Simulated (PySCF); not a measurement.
# C₈H₈: spin-spin couplings and electronic excitations at several levels of theory

How much do the spin-spin couplings and electronic excitations of C₈H₈ (`C=Cc1ccccc1`) depend on the level of theory, and what does each level cost?

Computed with PySCF 2.14.0, with density-fitted response routines of our own, on a single molecule in the gas phase. Atoms are numbered from 0 throughout.

**Experimental background.**

NIST CCCBDB Release 22 (SRD 101), experimental polarizabilities reports, for the gas: polarisability 14.409 Å³.

The runs below are set against these values where they give the same quantity.

### Step 1. The starting structure

16 atoms, charge 0, multiplicity 1; geometry from: GFN2-xTB.

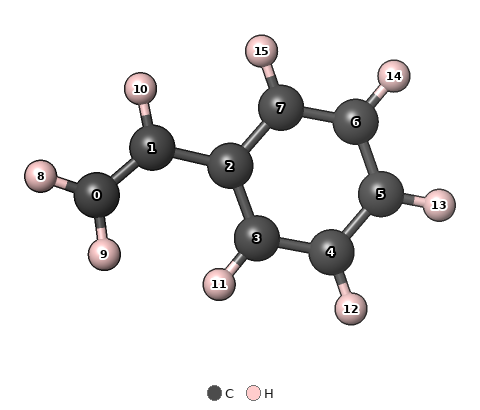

The starting geometry (carbon dark grey, hydrogen pink), atoms numbered.

### Step 2. Optimising the geometry at PBE0-D3(BJ)/def2-SVP

Job settings and geometry (Å):

```
{"job": {"xc": "PBE0", "basis": "def2-SVP", "d3": "d3bj", "grid": 1, "kind": "geom"}, "charge": 0, "multiplicity": 1}
C     -2.738633    -0.739519    -0.285616
C     -1.883517     0.267974    -0.158034
C     -0.433580     0.176352    -0.030242
C      0.258096    -1.035817    -0.029716
C      1.633599    -1.063985     0.092950
C      2.351165     0.114600     0.217778
C      1.680050     1.325789     0.219099
C      0.304358     1.354893     0.096149
H     -3.797878    -0.567625    -0.375192
H     -2.427646    -1.769872    -0.307305
H     -2.268490     1.281033    -0.144296
H     -0.281802    -1.965264    -0.125567
H      2.151804    -2.012158     0.090913
H      3.426525     0.087989     0.313824
H      2.231181     2.249982     0.316348
H     -0.212831     2.304572     0.097496
```

Standard output:

```text
step   0  E = -309.06412508  max force = 0.011525
step   1  E = -309.06584761  max force = 0.001699
step   2  E = -309.06585581  max force = 0.000265
optimisation converged
```

Wall time 25 s (1 thread, shared host).

Relaxation path:

| step | energy from step 0 (eV) | largest force component (eV/Å) |
| --- | --- | --- |
| 0 | 0.0000 | 0.5926 |
| 1 | -0.0469 | 0.0874 |
| 2 | -0.0471 | 0.0136 |

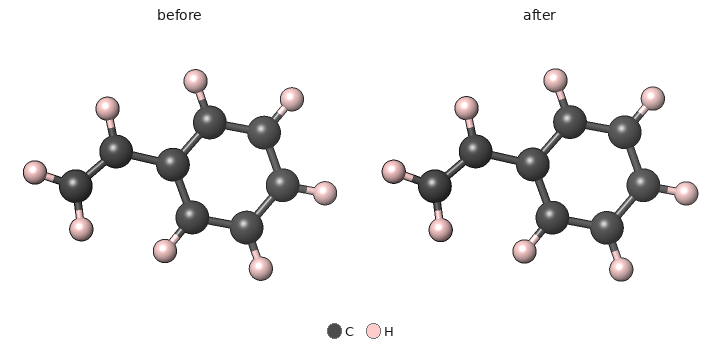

Before and after, at one scale.

Close pairs (by a distance rule), those that changed most:

| bond | before (Å) | after (Å) | change (Å) |
| --- | --- | --- | --- |
| C0–H9 | 1.076 | 1.094 | +0.017 |
| C0–H8 | 1.077 | 1.092 | +0.015 |
| C3–H11 | 1.079 | 1.092 | +0.013 |
| C5–H13 | 1.080 | 1.093 | +0.013 |
| C1–H10 | 1.084 | 1.096 | +0.012 |
| C6–H14 | 1.080 | 1.093 | +0.012 |
| C4–H12 | 1.081 | 1.093 | +0.012 |
| C7–H15 | 1.081 | 1.094 | +0.012 |

The next job starts from the end point, and lists it.

| at the end point | value |
| --- | --- |
| point group (found at 0.08 Å tolerance) | Cs |
| rotational constants (GHz, main isotopes) | 5.180, 1.543, 1.189 |
| dipole moment (D) | 0.15 |

### Step 3. J couplings: B3LYP/6-31G-J

Job settings and geometry (Å):

```
{"job": {"kind": "j", "xc": "B3LYP", "basis": "6-31G-J"}, "charge": 0, "multiplicity": 1}
C     -2.801501    -0.764523    -0.356956
C     -1.937012     0.249601    -0.233775
C     -0.476756     0.162825    -0.107214
C      0.220153    -1.057478    -0.109194
C      1.603835    -1.088906     0.014624
C      2.328471     0.098051     0.144166
C      1.653475     1.316532     0.147681
C      0.266525     1.345690     0.023093
H     -3.873680    -0.575660    -0.443814
H     -2.483770    -1.810686    -0.376114
H     -2.336396     1.270425    -0.221905
H     -0.329201    -1.996108    -0.209218
H      2.125633    -2.049019     0.010721
H      3.416276     0.070084     0.241502
H      2.209481     2.251807     0.247793
H     -0.259057     2.304687     0.026256
```

Method: B3LYP/6-31G-J indirect spin-spin coupling, non-relativistic, gas phase.

Standard output:

```text
coarse grid: 13648 points
cycle   1  E = -309.6613290968  dE =  1.147e+00  |g| = 3.938e-01  |ddm| = 4.138e+00
cycle   2  E = -309.6661708782  dE = -4.842e-03  |g| = 3.717e-01  |ddm| = 8.634e-01
cycle   3  E = -309.7050880547  dE = -3.892e-02  |g| = 3.238e-02  |ddm| = 4.674e-01
cycle   4  E = -309.7048400714  dE =  2.480e-04  |g| = 4.352e-02  |ddm| = 8.152e-02
cycle   5  E = -309.7053728961  dE = -5.328e-04  |g| = 1.981e-03  |ddm| = 5.102e-02
cycle   6  E = -309.7053735434  dE = -6.473e-07  |g| = 1.426e-03  |ddm| = 4.653e-03
final grid: 132640 points
cycle   7  E = -309.6390466350  dE = -1.184e-04  |g| = 7.250e-03  |ddm| = 3.766e-02
cycle   8  E = -309.6390452519  dE =  1.383e-06  |g| = 6.821e-03  |ddm| = 1.508e-02
cycle   9  E = -309.6390578039  dE = -1.255e-05  |g| = 1.376e-03  |ddm| = 9.399e-03
cycle  10  E = -309.6390582158  dE = -4.119e-07  |g| = 6.542e-04  |ddm| = 2.197e-03
cycle  11  E = -309.6390583307  dE = -1.149e-07  |g| = 1.583e-04  |ddm| = 8.147e-04
cycle  12  E = -309.6390583374  dE = -6.690e-09  |g| = 1.804e-05  |ddm| = 1.960e-04
cycle  13  E = -309.6390583375  dE = -4.854e-11  |g| = 1.285e-05  |ddm| = 3.565e-05
converged SCF energy = -309.6390583375

Indirect spin-spin couplings (Hz)
  i      j    bonds     total        FC       PSO       DSO        SD
  0 C    1 C    1     78.221    87.723    -9.660     0.159         -
  0 C    2 C    2     -0.715    -0.778     0.084    -0.021         -
  0 C    3 C    3      5.092     4.895     0.181     0.015         -
  0 C    4 C    4     -0.771    -0.726     0.002    -0.047         -
  0 C    5 C    5      0.999     1.111    -0.060    -0.052         -
  0 C    7 C    3      6.095     5.636     0.530    -0.071         -
  0 C    8 H    1    176.494   175.362     0.484     0.648         -
  0 C    9 H    1    169.291   168.118     0.467     0.706         -
  0 C   10 H    2     -1.690     0.177    -1.414    -0.453         -
  0 C   11 H    4     -0.545    -0.550    -0.231     0.236         -
  0 C   12 H    5      0.177     0.291     0.058    -0.173         -
  0 C   13 H    6     -0.895    -0.732     0.071    -0.234         -
  0 C   14 H    5      0.405     0.559     0.099    -0.253         -
  0 C   15 H    4     -0.606    -0.576     0.219    -0.249         -
  1 C    2 C    1     60.634    62.844    -2.483     0.273         -
  1 C    3 C    2      2.139     2.033     0.101     0.005         -
  1 C    4 C    3      4.581     4.488     0.155    -0.063         -
  1 C    5 C    4     -1.747    -1.671    -0.019    -0.057         -
  1 C    6 C    3      5.357     5.362     0.054    -0.059         -
  1 C    7 C    2      3.636     3.676    -0.057     0.017         -
  1 C    8 H    2     -1.454     0.535    -1.534    -0.454         -
  1 C    9 H    2     -3.651    -1.596    -1.616    -0.439         -
  1 C   10 H    1    165.026   163.672     0.386     0.968         -
  1 C   11 H    3      4.586     4.723    -0.187     0.049         -
  1 C   12 H    4      0.292     0.450     0.126    -0.284         -
  1 C   13 H    5      1.001     1.179     0.115    -0.292         -
  1 C   14 H    4     -0.209    -0.061     0.115    -0.263         -
  1 C   15 H    3      7.471     7.467    -0.138     0.143         -
  2 C    3 C    1     63.334    69.714    -6.665     0.285         -
  2 C    4 C    2     -1.154    -1.143    -0.018     0.008         -
  2 C    5 C    3      8.911     8.471     0.427     0.013         -
  2 C    6 C    2     -1.251    -1.231    -0.026     0.006         -
  2 C    7 C    1     63.196    69.724    -6.808     0.280         -
  2 C    8 H    3     12.660    13.011     0.037    -0.388         -
  2 C    9 H    3      7.346     7.502    -0.206     0.049         -
  2 C   10 H    2      2.590     3.105    -0.443    -0.072         -
  2 C   11 H    2      0.174     1.434    -1.098    -0.162         -
  2 C   12 H    3      8.118     8.505     0.039    -0.426         -
  2 C   13 H    4     -2.162    -1.933     0.148    -0.377         -
  2 C   14 H    3      8.071     8.463     0.036    -0.428         -
  2 C   15 H    2      0.395     1.711    -1.139    -0.177         -
  3 C    4 C    1     64.153    71.118    -7.205     0.239         -
  3 C    5 C    2     -1.930    -2.008     0.088    -0.010         -
  3 C    6 C    3      8.606     8.199     0.403     0.004         -
  3 C    7 C    2     -0.156    -0.139    -0.024     0.006         -
  3 C    8 H    4     -0.862    -0.730     0.139    -0.271         -
  3 C    9 H    4     -0.702    -0.763    -0.234     0.295         -
  3 C   10 H    3      6.127     6.398     0.140    -0.411         -
  3 C   11 H    1    169.370   167.908     0.407     1.055         -
  3 C   12 H    2      1.123     2.518    -1.105    -0.290         -
  3 C   13 H    3      8.521     8.918     0.078    -0.475         -
  3 C   14 H    4     -2.054    -1.807     0.167    -0.413         -
  3 C   15 H    3      7.060     7.423     0.104    -0.467         -
  4 C    5 C    1     61.551    68.091    -6.770     0.231         -
  4 C    6 C    2     -1.407    -1.423     0.028    -0.012         -
  4 C    7 C    3      8.823     8.422     0.396     0.005         -
  4 C    8 H    5      0.456     0.610     0.095    -0.250         -
  4 C    9 H    5      0.572     0.600     0.049    -0.078         -
  4 C   10 H    4      0.416     0.602     0.126    -0.312         -
  4 C   11 H    2      0.164     1.537    -1.103    -0.270         -
  4 C   12 H    1    171.469   170.092     0.425     0.953         -
  4 C   13 H    2      1.141     2.468    -1.011    -0.316         -
  4 C   14 H    3      8.553     8.969     0.072    -0.488         -
  4 C   15 H    4     -1.704    -1.475     0.189    -0.418         -
  5 C    6 C    1     61.927    68.690    -6.994     0.230         -
  5 C    7 C    2     -1.915    -1.996     0.091    -0.010         -
  5 C    8 H    6     -0.811    -0.635     0.049    -0.225         -
  5 C    9 H    6     -0.720    -0.602     0.038    -0.157         -
  5 C   10 H    5      0.347     0.527     0.067    -0.247         -
  5 C   11 H    3      8.469     8.865     0.073    -0.469         -
  5 C   12 H    2      1.004     2.323    -1.007    -0.313         -
  5 C   13 H    1    172.765   171.396     0.430     0.939         -
  5 C   14 H    2      0.771     2.132    -1.040    -0.321         -
  5 C   15 H    3      8.339     8.740     0.076    -0.477         -
  6 C    7 C    1     62.929    69.674    -6.983     0.237         -
  6 C    8 H    5      0.855     1.007     0.080    -0.232         -
  6 C    9 H    5      0.509     0.656     0.053    -0.200         -
  6 C   10 H    4     -0.401    -0.297     0.097    -0.201         -
  6 C   11 H    4     -1.864    -1.631     0.180    -0.413         -
  6 C   12 H    3      8.528     8.944     0.073    -0.489         -
  6 C   13 H    2      0.937     2.301    -1.042    -0.322         -
  6 C   14 H    1    171.639   170.254     0.435     0.949         -
  6 C   15 H    2      0.697     2.036    -1.053    -0.285         -
  7 C    8 H    4     -0.813    -0.748     0.190    -0.256         -
  7 C    9 H    4     -1.204    -1.125     0.175    -0.254         -
  7 C   10 H    3      6.212     6.288    -0.255     0.180         -
  7 C   11 H    3      7.559     7.934     0.089    -0.464         -
  7 C   12 H    4     -1.998    -1.748     0.165    -0.415         -
  7 C   13 H    3      8.474     8.872     0.080    -0.479         -
  7 C   14 H    2      0.994     2.343    -1.055    -0.295         -
  7 C   15 H    1    169.780   168.371     0.383     1.026         -
  8 H    9 H    2     -1.828    -0.120     1.452    -3.159         -
  8 H   10 H    3     13.439    14.066    -0.237    -0.390         -
  8 H   11 H    5     -0.233     0.373     0.291    -0.897         -
  8 H   12 H    6     -0.704    -0.167     0.341    -0.877         -
  8 H   14 H    6     -0.603    -0.079     0.324    -0.848         -
  8 H   15 H    5      0.194     0.601     0.283    -0.690         -
  9 H   10 H    3     18.931    21.366     0.600    -3.035         -
  9 H   11 H    5      1.691    -0.043    -1.188     2.923         -
  9 H   12 H    6     -0.248    -0.141     0.102    -0.209         -
  9 H   14 H    6     -0.801    -0.220     0.354    -0.935         -
  9 H   15 H    5     -0.192     0.509     0.448    -1.149         -
 10 H   11 H    4     -1.719    -0.687     0.603    -1.635         -
 10 H   13 H    6     -0.959    -0.303     0.429    -1.085         -
 10 H   14 H    5     -0.233     0.156     0.309    -0.698         -
 10 H   15 H    4      0.465    -0.702    -0.793     1.960         -
 11 H   12 H    3      9.707    10.007    -0.121    -0.178         -
 11 H   13 H    4     -0.257     0.855     0.617    -1.729         -
 11 H   14 H    5     -0.193     0.916     0.649    -1.758         -
 11 H   15 H    4      0.486     1.652     0.673    -1.838         -
 12 H   13 H    3      8.786     9.172    -0.023    -0.363         -
 12 H   15 H    5     -0.293     0.824     0.659    -1.776         -
 13 H   14 H    3      9.010     9.414    -0.023    -0.381         -
 13 H   15 H    4     -0.195     0.934     0.628    -1.757         -
 14 H   15 H    3      9.213     9.546    -0.084    -0.249         -
```

It took 16 s on 1 thread, shared host.

Couplings of 1 Hz or more, nine at most for each number of bonds, with means over like pairs (isotopes 13C, 1H):

| pair | bonds | J (Hz) | Fermi contact (Hz) | dihedral (°) | measured size |
| --- | --- | --- | --- | --- | --- |
| C0–H8 | 1 | 176.5 | 175.4 | – | – |
| C5–H13 | 1 | 172.8 | 171.4 | – | – |
| C4–H12 | 1 | 171.6 | 170.2 | – | – |
| C3–H11 | 1 | 169.6 | 168.1 | – | – |
| C0–H9 | 1 | 169.3 | 168.1 | – | – |
| C1–H10 | 1 | 165.0 | 163.7 | – | – |
| C0–C1 | 1 | 78.2 | 87.7 | – | – |
| C3–C4 | 1 | 63.5 | 70.4 | – | – |
| C2–C3 | 1 | 63.3 | 69.7 | – | – |
| C1–H9 | 2 | -3.7 | -1.6 | – | – |
| C1–C3 | 2 | 2.9 | 2.9 | – | – |
| C2–H10 | 2 | 2.6 | 3.1 | – | – |
| C3–C5 | 2 | -1.9 | -2.0 | – | – |
| H8–H9 | 2 | -1.8 | -0.1 | – | 1.0 |
| C0–H10 | 2 | -1.7 | 0.2 | – | – |
| C1–H8 | 2 | -1.5 | 0.5 | – | – |
| C4–C6 | 2 | -1.4 | -1.4 | – | – |
| C2–C4 | 2 | -1.2 | -1.2 | – | – |
| H9–H10 | 3 | 18.9 | 21.4 | -180 | 17.9 |
| H8–H10 | 3 | 13.4 | 14.1 | 0 | 11.1 |
| C2–H8 | 3 | 12.7 | 13.0 | 180 | – |
| H11–H12 | 3 | 9.5 | 9.8 | 0 | 7.8 |
| C2–C5 | 3 | 8.9 | 8.5 | – | – |
| H12–H13 | 3 | 8.9 | 9.3 | 0 | 7.4 |
| C3–C6 | 3 | 8.7 | 8.3 | – | – |
| C4–H14 | 3 | 8.5 | 9.0 | -180 | – |
| C3–H13 | 3 | 8.5 | 8.9 | 180 | – |
| C2–H13 | 4 | -2.2 | -1.9 | – | – |
| C3–H14 | 4 | -2.0 | -1.8 | – | – |
| C4–H15 | 4 | -1.8 | -1.6 | – | – |
| C1–C5 | 4 | -1.7 | -1.7 | – | – |

Measured values: solution (compiled); Pretsch, Buehlmann, Badertscher, Structure Determination of Organic Compounds, 4th ed., Springer 2009.

The spin-dipole term was not solved, so all couplings lack that part.

(Part 1 of 3 ends here.)
